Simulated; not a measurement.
# Zr: the cost of one run

Program: an electronic-structure code. Level of theory: DFT PBEsol, scalar-relativistic, plane waves, PAW. These are calculated values, not measurements.

1 further run of the same task is left out (set aside as unsound or not needed).

### 1 The structure to begin with

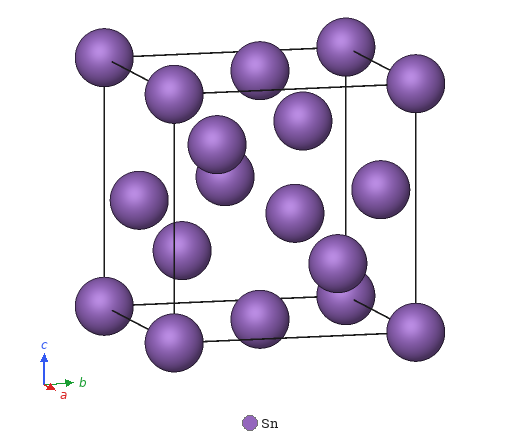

Start, viewed slightly off an axis; tin purple. Atoms on the faces are drawn again on the opposite ones. The cell drawn here is the conventional one.

Coordinates:

```cif
data_structure
_symmetry_space_group_name_H-M 'Fd-3m:1'
_symmetry_Int_Tables_number 227
_cell_length_a 6.5407
_cell_length_b 6.5407
_cell_length_c 6.5407
_cell_angle_alpha 90.000
_cell_angle_beta 90.000
_cell_angle_gamma 90.000
_cell_volume 279.82
loop_
_atom_site_label
_atom_site_type_symbol
_atom_site_symmetry_multiplicity
_atom_site_Wyckoff_symbol
_atom_site_fract_x
_atom_site_fract_y
_atom_site_fract_z
_atom_site_occupancy
Sn1 Sn 8 b 0.00000 0.00000 0.50000 1
```

It goes back to an entry of the Materials Project.

It is the result of an earlier relaxation at this level (volume 34.98 Å³/atom; gap on the mesh: none (metal)).

### 2 Swap Sn → Zr

Zr starts from the relaxed positions of Sn, with all lengths scaled by 1.172, a guess from tabulated radii.

### 3 Probe: one point at the start (Zr)

File input.yaml:

```yaml
crystal:
  lattice:
    - [0.0, 3.83304024, 3.83304024]
    - [3.83304024, 0.0, 3.83304024]
    - [3.83304024, 3.83304024, 0.0]
  atoms:
    - { symbol: Zr, position: [0.0, 0.0, 0.0] }
    - { symbol: Zr, position: [0.25, 0.25, 0.25] }
basis:
  ecutwfc: 420
kpoints:
  mp_grid: { grid: [4, 4, 4] }
hamiltonian:
  xc: pbesol
scf:
  occupations: { method: gaussian, width: 0.1 }
output:
  forces: true
  stress: true
  eigenvalues: true
```

Started as:

```sh
$ dft run input.yaml --threads 1 --pin off --max-ram 2560MiB --backend cpu --events-out ev --progress --plain --runs-dir out
```

What time and memory should one allow on 1 thread of Arm Neoverse N1, shared host?

About 2.5 s, with a peak of 0.32 GiB.
